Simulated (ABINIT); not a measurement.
# A GW chain in ABINIT: NbAgO3 (Pm-3m), part 3 of 3

How does a plane-wave GW calculation on NbAgO3 (Pm-3m) run from the first input to the gap?

ABINIT 10.8.3; LDA and many-body steps on it, plane waves. Known limits of the many-body steps: not at the basis limit; d shell near the gap, gap tends to lie low; no spin-orbit coupling; coarse k mesh.

So far. Step 4 (Empty states on the mesh, 2×2×2 mesh, 74 bands): On this mesh the gap is 1.309 eV. Step 5 (Screening, 2×2×2 mesh, 68 bands, screening to 106.1 eV): Local fields lower ε∞ by 5 %. On a Γ-centred mesh this coarse the value itself is usually too large, while a short band sum pulls it down.

## Step 6: Self-energy, 2×2×2 mesh, 68 bands, screening to 106.1 eV

The self-energy is evaluated for the states that the input lists, and the levels follow from it, in one-shot runs by the linearised quasiparticle equation.

This step: G0W0 on LDA, plane waves, norm-conserving pseudopotentials.

File run.abi:

```
acell 3*1.0 Angstrom
rprim 
  4.023986000000 0.000000000000 0.000000000000
  0.000000000000 4.023986000000 0.000000000000
  0.000000000000 0.000000000000 4.023986000000
ntypat 3
znucl 41 47 8
natom 5
typat 1 2 3 3 3
xred 
  0.000000000000 0.000000000000 0.000000000000
  0.500000000000 0.500000000000 0.500000000000
  0.500000000000 0.000000000000 0.000000000000
  0.000000000000 0.500000000000 0.000000000000
  0.000000000000 0.000000000000 0.500000000000
pp_dirpath "pseudos"
pseudos "Nb.upf, Ag.upf, O.upf"
ecut 39
ngkpt 2 2 2
nshiftk 1
shiftk 0 0 0
kptopt 1
chksymbreak 0
istwfk *1
occopt 1
irdwfk 1
optdriver 4
nband 68
gwcalctyp 0
ecutsigx 39
symsigma 1
nkptgw 3
kptgw 
  0.5000000000 0.5000000000 0.0000000000
  0.5000000000 0.0000000000 0.0000000000
  0.0000000000 0.0000000000 0.0000000000
bdgw 
  23 27
  24 28
  23 28
ecuteps 3.9
irdscr 1
ppmodel 1
indata_prefix "in"
outdata_prefix "out"
tmpdata_prefix "tmp"
```

Started as:

```console
> OMP_NUM_THREADS=1 mpirun -n 4 abinit run.abi > log
```

Numbers of over 12 decimals in the logs are rounded to 6 here.

Log:

```text
.Version 10.8.3 of ABINIT. v10.8.2 released Aug 2026.

 Symmetries : space group Pm -3 m (#221); Bravais cP (primitive cubic)
[... echo of the input left out ...]
== DATASET  1 ==================================================================
-   mpi_nproc: 4, omp_nthreads: 1 (-1 if OMP is not activated)

--- !DatasetInfo
iteration_state: {dtset: 1, }
dimensions: {natom: 5, nkpt: 4, mband: 68, nsppol: 1, nspinor: 1, nspden: 1, mpw: 5137, }
cutoff_energies: {ecut:  39.0, pawecutdg:  -1.0, }
electrons: {nelect:   5.00000000E+01, charge:   0.00000000E+00, occopt:   1.00000000E+00, tsmear:   1.00000000E-02, }

 SIGMA: Calculation of the GW corrections

 Based on a program developped by R.W. Godby, V. Olevano, G. Onida, and L. Reining.
 Incorporated in ABINIT by V. Olevano, G.-M. Rignanese, and M. Torrent.
.Using double precision arithmetic ; gwpc =  8

[... cell and pseudopotentials left out ...]
--------------------------------------------------------------------------------

 ==== K-mesh for the wavefunctions ====
 Number of points in the irreducible wedge :     4
[... list of points left out ...]
 Together with 48 symmetry operations and time-reversal symmetry
 yields     8 points in the full Brillouin Zone.

 ==== Q-mesh for screening function ====
 Number of points in the irreducible wedge :     4
[... list of points left out ...]
 Together with 48 symmetry operations and time-reversal symmetry
 yields     8 points in the full Brillouin Zone.

 vcoul_init : cutoff-mode = AUXILIARY_FUNCTION
 q-points for optical limit:   1
     1)      0.000010    0.000020    0.000030
 setmesh: FFT mesh size selected  =    45x   45x   45
          total number of points  =        91125

 Number of electrons calculated from density =   50.0000; Expected =   50.0000
 average of density, n =  0.113711
 r_s =    1.2805
 omega_plasma =   32.5280 [eV]

 === KS Band Gaps ===
  >>>> For spin  1
   Minimum direct gap =   1.5134 [eV], located at k-point      :   0.5000  0.0000  0.0000
   Fundamental gap    =   1.3087 [eV], Top of valence bands at :   0.5000  0.5000  0.0000
                                       Bottom of conduction at :   0.5000  0.0000  0.0000
 SIGMA fundamental parameters:
 PLASMON POLE MODEL  1
 number of plane-waves for SigmaX                 5137
 number of plane-waves for SigmaC and W            171
 number of plane-waves for wavefunctions          5137
 number of bands                                    68
 number of independent spin polarizations            1
 number of spinorial components                      1
 number of k-points in IBZ                           4
 number of q-points in IBZ                           4
 number of symmetry operations                      48
 number of k-points in BZ                            8
 number of q-points in BZ                            8
 number of frequencies for dSigma/dE                 9
 frequency step for dSigma/dE [eV]                0.25
 number of omega for Sigma on real axis              0
 max omega for Sigma on real axis  [eV]           0.00
 zcut for avoiding poles [eV]                     0.10

 EPSILON^-1 parameters (SCR file):
 dimension of the eps^-1 matrix on file            171
 dimension of the eps^-1 matrix used               171
 number of plane-waves for wavefunctions          5137
 number of bands                                    68
 number of q-points in IBZ                           4
 number of frequencies                               2
 number of real frequencies                          1
 number of imag frequencies                          1

 matrix elements of self-energy operator (all in [eV])

 Perturbative Calculation

--- !SelfEnergy_ee
iteration_state: {dtset: 1, }
kpoint     : [   0.500,    0.500,    0.000, ]
spin       : 1
KS_gap     :    3.797
QP_gap     :    5.036
Delta_QP_KS:    1.239
data: !SigmaeeData |
     Band     E0 <VxcDFT>   SigX SigC(E0)      Z dSigC/dE  Sig(E)    E-E0       E
       23   5.202 -23.628 -29.334   5.621   0.787  -0.270 -23.695  -0.067   5.135
       24   5.202 -23.628 -29.334   5.621   0.787  -0.270 -23.695  -0.067   5.135
       25   5.828 -21.234 -26.089   5.430   0.765  -0.307 -20.794   0.441   6.268
       26   9.625 -18.661 -12.514  -3.999   0.781  -0.280 -16.982   1.679  11.304
       27   9.625 -18.661 -12.514  -3.999   0.781  -0.280 -16.982   1.679  11.304

--- !SelfEnergy_ee
iteration_state: {dtset: 1, }
kpoint     : [   0.500,    0.000,    0.000, ]
spin       : 1
KS_gap     :    1.513
QP_gap     :    2.929
Delta_QP_KS:    1.415
data: !SigmaeeData |
     Band     E0 <VxcDFT>   SigX SigC(E0)      Z dSigC/dE  Sig(E)    E-E0       E
       24   5.623 -22.855 -28.360   5.683   0.777  -0.286 -22.717   0.138   5.761
       25   5.623 -22.855 -28.360   5.683   0.777  -0.286 -22.717   0.138   5.761
       26   7.136 -16.038  -9.802  -4.316   0.809  -0.236 -14.485   1.553   8.690
       27   9.593 -18.628 -12.538  -3.954   0.782  -0.279 -16.958   1.670  11.263
       28   9.593 -18.628 -12.538  -3.954   0.782  -0.279 -16.958   1.670  11.263

--- !SelfEnergy_ee
iteration_state: {dtset: 1, }
kpoint     : [   0.000,    0.000,    0.000, ]
spin       : 1
KS_gap     :    2.559
QP_gap     :    3.645
Delta_QP_KS:    1.086
data: !SigmaeeData |
     Band     E0 <VxcDFT>   SigX SigC(E0)      Z dSigC/dE  Sig(E)    E-E0       E
       23   4.728 -20.178 -25.329   5.684   0.764  -0.309 -19.771   0.407   5.135
       24   4.728 -20.178 -25.329   5.684   0.764  -0.309 -19.771   0.407   5.135
       25   4.728 -20.178 -25.329   5.684   0.764  -0.309 -19.771   0.407   5.135
       26   7.287 -16.852 -10.956  -4.047   0.808  -0.238 -15.359   1.494   8.781
       27   7.287 -16.852 -10.956  -4.047   0.808  -0.238 -15.359   1.494   8.781
       28   7.287 -16.852 -10.956  -4.047   0.808  -0.238 -15.359   1.494   8.781

== END DATASET(S) ==============================================================
================================================================================

 -outvars: echo values of variables after computation  --------
           etotal      0.0000000000E+00
            nband          68
             nkpt           4
          spgroup         221
 [... the other variables as echoed above ...]

 Calculation completed.
```

It took 11 s on 4 MPI ranks of Arm Neoverse N1, shared host; peak memory 0.73 GiB.

This step gave:

```yaml
g0w0_gap_on_the_points_computed: 2.422 eV
starting_gap_on_the_mesh: 1.309 eV
k_of_the_valence_top: 0.5, 0.5, 0
k_of_the_conduction_bottom: 0.5, 0, 0
z_at_the_valence_top: 0.765
z_at_the_conduction_bottom: 0.809
least_direct_g0w0_gap_on_the_computed_points: 2.929 eV
```

The gap on the mesh goes from 1.31 eV to 2.42 eV, a correction of +1.11 eV.

Limits: finite bands, cutoff and mesh; d shell near the gap, gap tends to lie low; no spin-orbit coupling; coarse k mesh. v1 is the top filled band, c1 the lowest empty one. Levels before and after the correction, in eV, zero at the valence-band top of each column:

```
           conduction bottom  valence top
Kohn-Sham               1.31         0.00
     G0W0               2.42         0.00
```

```
                       level  energy (eV)
Kohn-Sham  (0.5 0.5 0) v3-v2       -0.625
Kohn-Sham     (0.5 0.5 0) v1        0.000
Kohn-Sham  (0.5 0.5 0) c1-c2        3.797
Kohn-Sham    (0.5 0 0) v2-v1       -0.205
Kohn-Sham       (0.5 0 0) c1        1.309
Kohn-Sham    (0.5 0 0) c2-c3        3.766
     G0W0  (0.5 0.5 0) v3-v2       -1.133
     G0W0     (0.5 0.5 0) v1        0.000
     G0W0  (0.5 0.5 0) c1-c2        5.036
     G0W0    (0.5 0 0) v2-v1       -0.507
     G0W0       (0.5 0 0) c1        2.422
     G0W0    (0.5 0 0) c2-c3        4.995
```

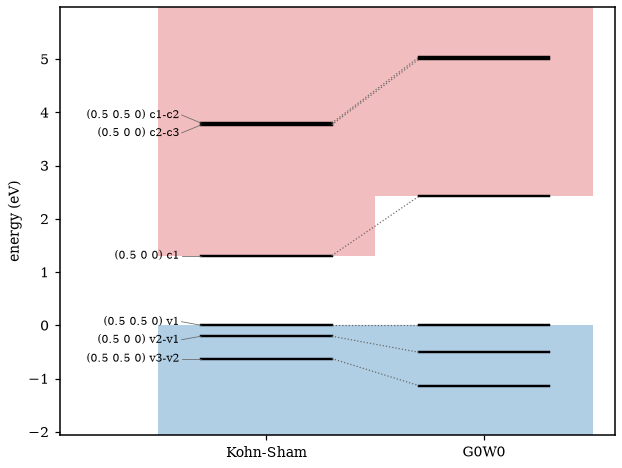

Levels before and after the correction. Shaded: valence and conduction bands.

## Step 7: Where the time went

Times are wall times on 4 MPI ranks of Arm Neoverse N1, shared host, good to a factor of about two.

```
                          step  time  share  memory (GiB)
                  ground state  76 s   36 %          0.35
bands along the symmetry lines  90 s   43 %          0.39
      empty states on the mesh  19 s    9 %           0.3
                     screening  14 s    7 %          0.63
                   self-energy  11 s    5 %          0.73
```

## Step 8: Summary of results

- LDA gap: 1.31 eV, indirect
- G0W0 gap on the mesh: 2.42 eV
- GW settings: 2×2×2 mesh, 68 bands, screening to 106.1 eV, Godby-Needs plasmon pole
- known limits: not at the basis limit; d shell near the gap, gap tends to lie low; no spin-orbit coupling; coarse k mesh

**Reading.** G0W0 moves the gap on the mesh from 1.31 eV to 2.42 eV (+1.11 eV), with Z of 0.77 and 0.81 at the edges. Local fields lower the RPA ε∞ on this mesh from 19.04 to 18.12; a Γ-centred mesh this coarse tends to raise both, most where the direct gap is narrow, while a short band sum lowers them. Only 3 of the mesh's irreducible points were corrected, so a valley elsewhere could overtake. Bands and cutoff are finite, so the gap is not at the basis limit. The miss can reach some tenths of an eV and take either sign; the mesh is an error of its own. In the G0W0 run levels were corrected at 3 k points alone, so a gap called «on the mesh» is the least over those, and an edge elsewhere would be missed. The 2×2×2 mesh is coarse for this cell, which bears on the long-range parts of exchange and screening. This is the ideal cubic cell; many perovskites, halides above all, are cubic only on average, and local tilts or off-centring can widen the gap. A d shell, filled or nearly so, lies near the gap. One-shot GW converges very slowly in bands there, not always from below, and on a semilocal start the gap tends to come out low; starts rich in exact exchange can overshoot instead. The many-body steps are scalar-relativistic: spin-orbit coupling is not in them.

[Paths, hosts, dates, memory and timing lines, banners, echoed tables and standing remarks are left out of the program output.]

[Logs are printed without paths, hosts, clocks, repeated set-up lines and the standing remarks that a program may print on its own settings, such as how far it seeks lower states.]

[Runs of the session that timed out or met a known fault of the program may be left out.]

[Hosts, paths, dates, database ids (printed as entryN), source tags and the programs' standing remarks are cut or masked in the printed files.]

[G0W0 gaps are taken among the corrected bands and points alone; a level outside them can change the order at an edge.]

[Where the unnamed code stands beside ABINIT at settings called matched, ABINIT's density can come from a denser mesh and the files from another edition; pairs whose starting gaps differed by over 0.03 eV were left out, so agreement reads better than it is.]
